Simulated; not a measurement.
Geometry relaxation, with input and output: Si₈BrO₁₆ (part 2 of 2)

Continued. System: Si₈BrO₁₆ (slab, 25 atoms in the cell). Method: DFT LDA, scalar-relativistic, plane waves, PAW, PAW set soft_1, spin-polarised; cutoff 420 eV, 2×3×1 k-mesh, Fermi–Dirac smearing of 0.02 eV, collinear spins. The structure derives from an entry of the Crystallography Open Database. The input holds or restrains some coordinates. It belongs to a series of runs on one base structure; here: end point A relaxed.

### The program's output, continued
```
relax step   8: F+E_penalty+E_count = -16458.55121992 eV  Δ(F+E_penalty+E_count) = +2.441e-3 eV  max|allowed force component| = 6.530e-1 eV/Å  Δτ_max = 0.1164 Å  (9 SCF iters, dr2 threshold 2.00e-5 eV, rejected (line search))
preconditioner: auto → Resta (q_TF=auto, 2.152 Å⁻¹)  ε∞=2.4  [insulator: Δε(μ)=0.089 eV  Ē_g=15.302 eV  σ=0.020 eV  W_gap=0.64  n_scr=94 (ndim 8)  ℏωp=18.2 eV  f_vac=0.548  D(μ)=6.14/eV (n_scr^D=26)  ε∞_Penn≈2.4  vacuum switching on, ρ_ref=1.7e-2 e/Å³]
spin=Collinear: Resta preconditioning applied to the charge; magnetization (m = ρ↑ − ρ↓) channel mixes plain (no charge-response kernel on spin).
relax step   9: F+E_penalty+E_count = -16458.59834048 eV  Δ(F+E_penalty+E_count) = -4.468e-2 eV  max|allowed force component| = 1.453e-1 eV/Å  Δτ_max = 0.0567 Å  (13 SCF iters, accepted)
preconditioner: auto → Resta (q_TF=auto, 2.152 Å⁻¹)  ε∞=2.4  [insulator: Δε(μ)=0.084 eV  Ē_g=15.338 eV  σ=0.020 eV  W_gap=0.60  n_scr=94 (ndim 8)  ℏωp=18.2 eV  f_vac=0.548  D(μ)=5.94/eV (n_scr^D=26)  ε∞_Penn≈2.4  vacuum switching on, ρ_ref=1.7e-2 e/Å³]
spin=Collinear: Resta preconditioning applied to the charge; magnetization (m = ρ↑ − ρ↓) channel mixes plain (no charge-response kernel on spin).
relax step  10: F+E_penalty+E_count = -16458.60447168 eV  Δ(F+E_penalty+E_count) = -6.131e-3 eV  max|allowed force component| = 9.662e-2 eV/Å  Δτ_max = 0.1000 Å  (11 SCF iters, dr2 threshold 1.32e-6 eV, accepted)
preconditioner: auto → Resta (q_TF=auto, 2.152 Å⁻¹)  ε∞=2.4  [insulator: Δε(μ)=0.121 eV  Ē_g=15.334 eV  σ=0.020 eV  W_gap=0.61  n_scr=94 (ndim 8)  ℏωp=18.2 eV  f_vac=0.548  D(μ)=5.67/eV (n_scr^D=22)  ε∞_Penn≈2.4  vacuum switching on, ρ_ref=1.7e-2 e/Å³]
spin=Collinear: Resta preconditioning applied to the charge; magnetization (m = ρ↑ − ρ↓) channel mixes plain (no charge-response kernel on spin).
relax step  11: F+E_penalty+E_count = -16458.59537668 eV  Δ(F+E_penalty+E_count) = +9.095e-3 eV  max|allowed force component| = 3.372e-1 eV/Å  Δτ_max = 0.0555 Å  (12 SCF iters, rejected (line search))
preconditioner: auto → Resta (q_TF=auto, 2.152 Å⁻¹)  ε∞=2.4  [insulator: Δε(μ)=0.081 eV  Ē_g=15.313 eV  σ=0.020 eV  W_gap=0.60  n_scr=94 (ndim 8)  ℏωp=18.2 eV  f_vac=0.548  D(μ)=6.10/eV (n_scr^D=26)  ε∞_Penn≈2.4  vacuum switching on, ρ_ref=1.7e-2 e/Å³]
spin=Collinear: Resta preconditioning applied to the charge; magnetization (m = ρ↑ − ρ↓) channel mixes plain (no charge-response kernel on spin).
relax step  12: F+E_penalty+E_count = -16458.60859110 eV  Δ(F+E_penalty+E_count) = -4.119e-3 eV  max|allowed force component| = 3.712e-2 eV/Å  Δτ_max = 0.0278 Å  (11 SCF iters, accepted)
preconditioner: auto → Resta (q_TF=auto, 2.152 Å⁻¹)  ε∞=2.4  [insulator: Δε(μ)=0.107 eV  Ē_g=15.315 eV  σ=0.020 eV  W_gap=0.63  n_scr=94 (ndim 8)  ℏωp=18.2 eV  f_vac=0.548  D(μ)=5.74/eV (n_scr^D=22)  ε∞_Penn≈2.4  vacuum switching on, ρ_ref=1.7e-2 e/Å³]
spin=Collinear: Resta preconditioning applied to the charge; magnetization (m = ρ↑ − ρ↓) channel mixes plain (no charge-response kernel on spin).
relax step  13: F+E_penalty+E_count = -16458.60897064 eV  Δ(F+E_penalty+E_count) = -3.795e-4 eV  max|allowed force component| = 2.315e-2 eV/Å  Δτ_max = 0.0131 Å  (10 SCF iters, accepted)
```

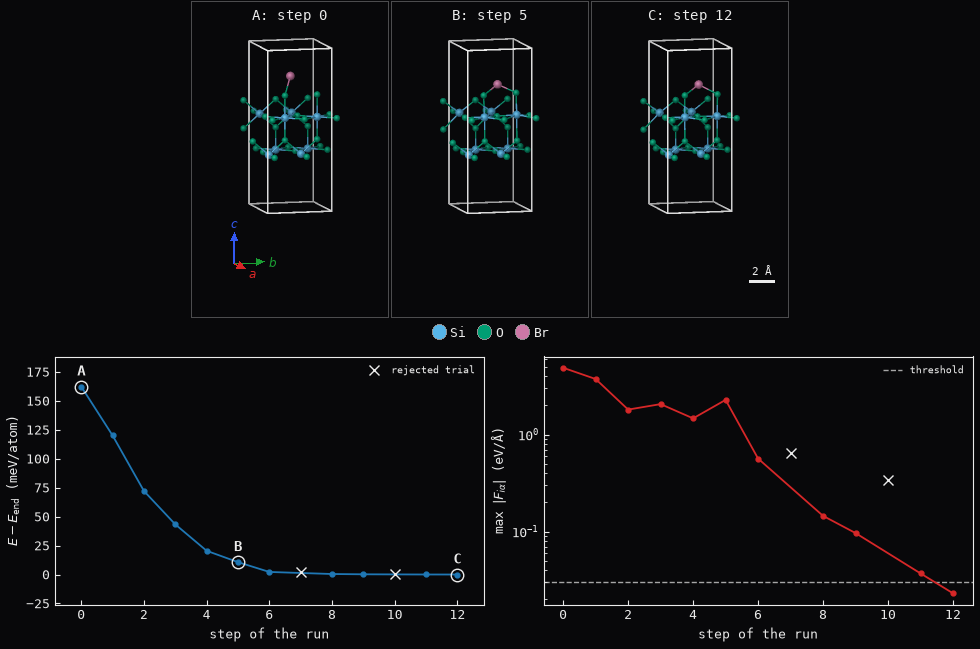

*Frames of the restrained relaxation (ball-and-stick view of the cell of the calculation, with the vacuum cut short (origin shifted), with bonded neighbours outside it, seen slightly off an axis) above the curves, on which the letters mark them (the first geometry is step 0 here and step 1 in the log).*

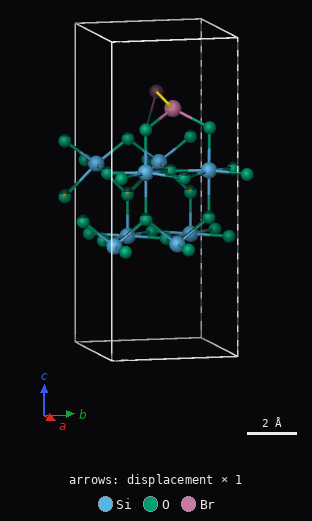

*Start (faint) and end (solid) with the displacements as yellow arrows, at true length (ball-and-stick view of the cell of the calculation, with the vacuum cut short (origin shifted), with bonded neighbours outside it, seen slightly off an axis).*

Br25 moves most: 0.96 Å. By element the largest moves are Br 0.96 Å, O 0.10 Å, Si 0.08 Å. The cell stays as it was. Among the contacts that change: O21–Br25 2.626 → 1.735 Å, O9–Br25 1.895 → 1.735 Å, O17–Si19 1.813 → 1.948 Å, O15–Si20 1.756 → 1.876 Å. New near contacts form: O21–Br25 (2.63 → 1.73 Å). Among the angles that change: Si7–O9–Br25 139.0° → 113.5°, O3–Si20–O15 98.8° → 90.5°, O11–Si20–O23 98.8° → 107.1°. Over 12 geometry steps the energy falls by 162 meV per atom. The largest force component left free by the constraints goes from 4.9 to 0.023 eV/Å. The line search rejected the trial steps at points 7, 10 (counted from 0) and went back. (Atoms are counted from 1 in the order of the input.)

```
Magnetization: -0.2407 μB (67.3797 up, 67.6203 down)
Absolute magnetization: 0.2431 μB (∫|ρ↑−ρ↓|, with the PAW one-centre terms)
Spin contamination: 0.0001 ħ² per cell (⟨S²⟩ above its minimum at these occupations)
Per-site moments (μB) at R_I (Å): [(-0.006489308617085307, 0.7071228543070894), (-0.006542185801326911, 0.7044260038632303), (-0.00038125050261478906, 0.7071228543070894), (-0.011676097462762162, 0.7245290070395187), (-0.002957352233884842, 0.7028379715430005), (-0.011734648814831274, 0.7245290070395188), (-0.00023165226798295955, 0.7179356219120875), (6.35224109116239e-6, 0.6894896528809509), (-7.610969997700347e-5, 0.7155325525515351), (-0.00039823787402139423, 0.7236797599116558), (-0.00023103415178921824, 0.6873550097628474), (-0.0003321523259804407, 0.7224009737393289), (-0.006489670630976805, 0.7071190838241879), (-0.0066063441251727655, 0.7028048782795786), (-0.0003811865681009194, 0.7071190838241879), (-0.011740703952920995, 0.7245290070395187), (-0.0029601688086356164, 0.7028048782795786), (-0.011718861686255407, 0.7245290070395187), (-0.00023175969549844595, 0.71792078760233), (5.4624884764222086e-6, 0.6873390002042472), (-7.611264029090422e-5, 0.7155303998145117), (-0.0003086037827241742, 0.71792078760233), (-0.00023090318826603074, 0.6873390002042472), (-0.00034715028129212805, 0.7202291459857215), (-4.0038528643260364e-5, 0.7155303998145117)]
Free energy (F): -16458.608971 eV
Harris-Foulkes:  -16458.608971 eV  (|F-HF|=1.67e-10)
Internal energy: -16458.601987 eV  (E = F + TS)
E sigma→0 (E₀):  -16458.605479 eV
Entropy (-TS):   -0.006984 eV (-0.279 meV/atom)
Fermi energy:    1.440355 eV
--- Per-component energies (eV) ---
  E_band       = -1117.215501
  E_kinetic    = 3236.393463
  E_local      = -69898.288019  (includes V_loc(G=0)·N_el)
  E_nonlocal   = 1099.426933
  E_hartree    = 33579.021238
  E_xc         = -1783.674278
  E_vxc        = -1963.245232  (∫ρ·V_xc dr)
  E_paw        = -8546.773774  (= ΣΔE_a)
  E_vpaw       = -749.558604  (= ΣTr[D̂ρ^β])
  E_aug_tail   = 0.013032  (compensation charges beyond the density's cutoff)
  E_ewald      = 25852.847518
[...]
  E_core_change = 2.431901  (= ΣΔE_core)
  E_smearing   = -0.006984  (= −TS)
  E_closure    = 0.000000  (closes the sum)
  Σ components = -16458.608971   (vs F -16458.608971, Δ=0.00e0)
--- Forces (eV/Å), atoms counted from 1 ---
  atom   1  Si    -0.04744583    -0.02279322     5.59102881
  atom   2  Si     0.04698625    -0.00102945    -0.26749614
  atom   3  O      0.00023948     0.00280912     0.01525795
  atom   4  O     -1.27510732     0.00007577    -2.58936160
  atom   5  O     -0.00020740    -0.00059702     0.00618964
  atom   6  O      1.30490948    -0.00005622    -2.68185086
  atom   7  Si     0.00278464    -0.00087695    -0.01862818
  atom   8  Si    -0.00053595     0.00099941    -0.02314849
  atom   9  O     -0.00451489     0.00655196     0.00549007
  atom  10  O      0.00059742    -0.00105647     0.00374469
  atom  11  O      0.00168175     0.00430587    -0.00194841
  atom  12  O     -0.00432399    -0.00061606     0.00319169
  atom  13  Si    -0.04749296     0.02282298     5.59087596
  atom  14  Si     0.01188950     0.00124726    -0.34344991
  atom  15  O      0.00060940    -0.00296712     0.01598409
  atom  16  O     -1.28944882    -0.00001385    -2.62003447
  atom  17  O      0.00035984     0.00027793     0.00769862
  atom  18  O      1.29295789     0.00009623    -2.69220186
  atom  19  Si    -0.00019344     0.00150481    -0.01855726
  atom  20  Si     0.00052095     0.00138551    -0.00737947
  atom  21  O     -0.00404966    -0.00620454     0.00599282
  atom  22  O     -0.00005105    -0.00117127     0.00428459
  atom  23  O      0.00156842    -0.00494500    -0.00280637
  atom  24  O      0.00434149     0.00034276     0.00483575
  atom  25  Br     0.00395079    -0.00009572     0.01234191
  max |Σ_I F_I| component: 5.36e-5 eV/Å
--- Relaxed structure (13 steps of the walk, 11 accepted, 0 SCFs on fresh bases) ---
  F+E_penalty+E_count = -16458.60897064 eV   max|allowed force component| = 2.315e-2 eV/Å
  atoms:
    - { symbol: Si, position: [0.0, 0.0, 0.0562783] }
    - { symbol: Si, position: [0.5, 0.25, 0.0562783] }
    - { symbol: O, position: [-0.0016544020527786642, -0.00032676704115312724, 0.15275096651938774] }
    - { symbol: O, position: [0.1933, 0.25, 0.0562783] }
    - { symbol: O, position: [0.500858144179921, -0.00046874605470191826, 0.11611494341207342] }
    - { symbol: O, position: [0.8067, 0.25, 0.0562783] }
    - { symbol: Si, position: [0.49962683910301486, -0.0010247280298660412, 0.22573853399680852] }
    - { symbol: Si, position: [-0.0037080770515633345, 0.24998243537583836, 0.2255971250905297] }
    - { symbol: O, position: [0.5095241083165862, -0.003781115039435766, 0.3258586657212636] }
    - { symbol: O, position: [0.6901834217356865, 0.25000381498500457, 0.21873254124868202] }
    - { symbol: O, position: [0.003029866483408837, 0.0012425794183908428, 0.2827381392954759] }
    - { symbol: O, position: [0.31001304295542087, 0.2500074874714699, 0.2185077385278392] }
    - { symbol: Si, position: [0.0, 0.5, 0.0562783] }
    - { symbol: Si, position: [0.5, 0.7500000000000001, 0.0562783] }
    - { symbol: O, position: [-0.001665956179431048, 0.5003239412029561, 0.15275043094728927] }
    - { symbol: O, position: [0.1933, 0.7500000000000001, 0.0562783] }
    - { symbol: O, position: [0.5008540340787242, 0.5004709421730036, 0.11610854014482586] }
    - { symbol: O, position: [0.8067, 0.7500000000000001, 0.0562783] }
    - { symbol: Si, position: [0.4996618644844308, 0.5010224398220233, 0.22574158699034988] }
    - { symbol: Si, position: [0.002189129105970184, 0.7499777416184852, 0.2270470352384688] }
    - { symbol: O, position: [0.5095235476606417, 0.5037748474410562, 0.325859579649809] }
    - { symbol: O, position: [0.6895304631503267, 0.7500105853382405, 0.22205011769260657] }
    - { symbol: O, position: [0.003019578961457243, 0.49872903690160153, 0.282741041299168] }
    - { symbol: O, position: [0.30928357116088134, 0.7499862872048523, 0.21829495917066694] }
    - { symbol: Br, position: [0.37380722793784815, 0.2499964891163366, 0.3668983331195083] }
```

### Trajectory as extended XYZ (Å, eV, eV/Å), 4 of the 13 frames kept, from step=1 to step=13
```
25
Lattice="5.9116 0.0000 0.0000 0.0000 5.3356 0.0000 0.0000 0.0000 17.7689" Properties=species:S:1:pos:R:3:forces:R:3 step=1 energy=-16454.55084
Si    0.0000    0.0000    1.0000    0.0038   0.0049   5.6445
Si    2.9558    1.3339    1.0000    0.0038  -0.0057   0.0432
O     0.0000    0.0000    2.8131   -0.0439  -0.0175  -3.4477
O     1.1427    1.3339    1.0000   -1.6732   0.0029  -1.9578
O     2.9558    0.0000    2.1427    0.0199  -0.0219  -1.2919
O     4.7689    1.3339    1.0000    1.6674   0.0036  -1.9656
Si    2.9558    0.0000    3.9558   -0.6321   0.3208   2.5556
Si    0.0000    1.3339    3.9558    0.0296  -0.1055   4.7940
O     2.9558    0.0000    5.7689   -0.2694  -0.1289   2.1233
O     4.0985    1.3339    3.9558   -0.2607  -0.1584  -1.0158
O     0.0000    0.0000    5.0985   -0.1247  -0.0021  -2.0425
O     1.8131    1.3339    3.9558    0.1730   0.0201  -1.1502
Si    0.0000    2.6678    1.0000    0.0047  -0.0028   5.6561
Si    2.9558    4.0017    1.0000   -0.0101   0.0036   0.0553
O     0.0000    2.6678    2.8131   -0.0578   0.0293  -3.4546
O     1.1427    4.0017    1.0000   -1.6670  -0.0064  -1.9699
O     2.9558    2.6678    2.1427    0.0158   0.0324  -1.2796
O     4.7689    4.0017    1.0000    1.6646  -0.0027  -1.9652
Si    2.9558    2.6678    3.9558   -0.3122  -0.1502   3.1072
Si    0.0000    4.0017    3.9558    0.2550   0.1154   4.8724
O     2.9558    2.6678    5.7689    0.1821   0.4486  -0.7153
O     4.0985    4.0017    3.9558   -0.5045   0.3274  -0.6057
O     0.0000    2.6678    5.0985   -0.0117   0.0026  -1.8036
O     1.8131    4.0017    3.9558    0.2672   0.0396  -1.1624
Br    1.9377    0.7147    7.1989    1.2801  -0.7492  -3.0256
25
Lattice="5.9116 0.0000 0.0000 0.0000 5.3356 0.0000 0.0000 0.0000 17.7689" Properties=species:S:1:pos:R:3:forces:R:3 step=5 energy=-16458.09685
Si    0.0000    0.0000    1.0000   -0.0569  -0.0007   5.5306
Si    2.9558    1.3339    1.0000    0.0342   0.0489  -0.3312
O    -0.0158   -0.0014    2.6971   -0.0419  -0.0356   0.7850
O     1.1427    1.3339    1.0000   -1.2200  -0.0358  -2.7993
O     2.9550   -0.0039    2.0296    0.0047   0.0263   0.6165
O     4.7689    1.3339    1.0000    1.1918  -0.0262  -2.9016
Si    2.9365   -0.0236    4.0348    0.1578  -0.2904  -0.9962
Si   -0.0320    1.3264    4.0422   -0.1187  -0.2104  -1.4674
O     3.0679   -0.1696    5.7898   -0.1782   0.4159   0.2296
O     4.0602    1.3078    3.8993   -0.1471   0.2926   0.3721
O    -0.0179   -0.0103    5.0142    0.1037   0.0175   0.7026
O     1.8161    1.3046    3.9077    0.0639   0.0884   0.2785
Si    0.0000    2.6678    1.0000   -0.0558  -0.0020   5.5630
Si    2.9558    4.0017    1.0000   -0.0038  -0.1984  -0.3352
O    -0.0146    2.6611    2.6991   -0.0215  -0.0015   0.7674
O     1.1427    4.0017    1.0000   -1.2535  -0.0082  -2.7869
O     2.9541    2.6641    2.0293   -0.0066   0.0190   0.1111
O     4.7689    4.0017    1.0000    1.2013  -0.0175  -2.8585
Si    2.9288    2.6454    4.1391   -0.0068   0.2165  -0.7113
Si   -0.0048    3.9892    4.0511   -0.0223   0.1041  -1.3919
O     2.9102    2.6632    5.8537   -0.2761  -0.9134   0.8170
O     4.0601    3.9884    3.9265   -0.1929  -0.4196   0.3549
O    -0.0076    2.6558    5.0115    0.0438  -0.1476   0.8064
O     1.8070    3.9976    3.8701    0.1992  -0.3483   0.3466
Br    2.1940    1.0630    6.6345    0.6017   1.4262  -0.7032
25
Lattice="5.9116 0.0000 0.0000 0.0000 5.3356 0.0000 0.0000 0.0000 17.7689" Properties=species:S:1:pos:R:3:forces:R:3 step=9 energy=-16458.59834
Si    0.0000    0.0000    1.0000   -0.0573  -0.0316   5.4964
Si    2.9558    1.3339    1.0000    0.0542  -0.1938  -0.2334
O    -0.0121   -0.0046    2.7159    0.0004   0.0185   0.0088
O     1.1427    1.3339    1.0000   -1.2661  -0.0226  -2.5505
O     2.9641   -0.0040    2.0728   -0.0002   0.0009  -0.0197
O     4.7689    1.3339    1.0000    1.3052  -0.0102  -2.6568
Si    2.9537   -0.0064    4.0020    0.0220  -0.0319   0.1124
Si   -0.0210    1.3317    4.0039   -0.0025  -0.0376   0.0956
O     2.9955   -0.0192    5.7981   -0.0014  -0.0533  -0.1453
O     4.0805    1.3373    3.8943   -0.0310  -0.0477   0.0389
O     0.0212    0.0018    5.0232   -0.0074   0.0556  -0.0527
O     1.8328    1.3337    3.8778    0.0220   0.0013   0.0260
Si    0.0000    2.6678    1.0000   -0.0556   0.0290   5.5272
Si    2.9558    4.0017    1.0000    0.0205   0.1719  -0.3239
O    -0.0107    2.6689    2.7160   -0.0074  -0.0071   0.0083
O     1.1427    4.0017    1.0000   -1.2770   0.0113  -2.5897
O     2.9608    2.6700    2.0491    0.0202   0.0041   0.1122
O     4.7689    4.0017    1.0000    1.2896  -0.0024  -2.6797
Si    2.9530    2.6716    4.0475   -0.0035  -0.0345  -0.1245
Si    0.0185    3.9954    4.0337   -0.0587   0.0545   0.0555
O     2.9836    2.6691    5.8197   -0.0159   0.0288  -0.0199
O     4.0767    3.9941    3.9666   -0.0541   0.0576  -0.0433
O     0.0246    2.6575    5.0266   -0.0242  -0.0610  -0.0443
O     1.8305    3.9948    3.8806    0.0084   0.0420   0.0062
Br    2.1489    1.3095    6.5146    0.1197   0.0580  -0.0040
25
Lattice="5.9116 0.0000 0.0000 0.0000 5.3356 0.0000 0.0000 0.0000 17.7689" Properties=species:S:1:pos:R:3:forces:R:3 step=13 energy=-16458.60897
Si    0.0000    0.0000    1.0000   -0.0474  -0.0228   5.5910
Si    2.9558    1.3339    1.0000    0.0470  -0.0010  -0.2675
O    -0.0098   -0.0017    2.7142    0.0002   0.0028   0.0153
O     1.1427    1.3339    1.0000   -1.2751   0.0001  -2.5894
O     2.9609   -0.0025    2.0632   -0.0002  -0.0006   0.0062
O     4.7689    1.3339    1.0000    1.3049  -0.0001  -2.6819
Si    2.9536   -0.0055    4.0111    0.0028  -0.0009  -0.0186
Si   -0.0219    1.3338    4.0086   -0.0005   0.0010  -0.0231
O     3.0121   -0.0202    5.7901   -0.0045   0.0066   0.0055
O     4.0801    1.3339    3.8866    0.0006  -0.0011   0.0037
O     0.0179    0.0066    5.0239    0.0017   0.0043  -0.0019
O     1.8327    1.3339    3.8826   -0.0043  -0.0006   0.0032
Si    0.0000    2.6678    1.0000   -0.0475   0.0228   5.5909
Si    2.9558    4.0017    1.0000    0.0119   0.0012  -0.3434
O    -0.0098    2.6695    2.7142    0.0006  -0.0030   0.0160
O     1.1427    4.0017    1.0000   -1.2894   0.0000  -2.6200
O     2.9608    2.6703    2.0631    0.0004   0.0003   0.0077
O     4.7689    4.0017    1.0000    1.2930   0.0001  -2.6922
Si    2.9538    2.6733    4.0112   -0.0002   0.0015  -0.0186
Si    0.0129    4.0016    4.0344    0.0005   0.0014  -0.0074
O     3.0121    2.6879    5.7901   -0.0040  -0.0062   0.0060
O     4.0762    4.0018    3.9456   -0.0001  -0.0012   0.0043
O     0.0179    2.6610    5.0240    0.0016  -0.0049  -0.0028
O     1.8283    4.0016    3.8789    0.0043   0.0003   0.0048
Br    2.2098    1.3339    6.5194    0.0040  -0.0001   0.0123
```

### Summary

| quantity | value |
| --- | --- |
| outcome | converged under the restraints of the input |
| electrons treated | 135 |
| free energy | −16458.6090 eV |
| Fermi energy | 1.440 eV |
| net moment of the cell | −0.24 μB |
| integrated absolute moment | 0.24 μB |
| final volume | 560.46 Å³ |
| largest force (length of the vector) at the end, held atoms and coordinates included | 5.591 eV/Å |
| hardware | 4 threads of Arm Neoverse V1, 24 GiB of memory available, shared host |
| wall time | 3.6 min (CPU time 14 min) |
| peak memory | 1.2 GiB |

Warnings of the run: the PAW datasets were made with another functional; starting moments were lost or changed. The k-point mesh may be coarse for a cell of this size, so the results may not be converged.
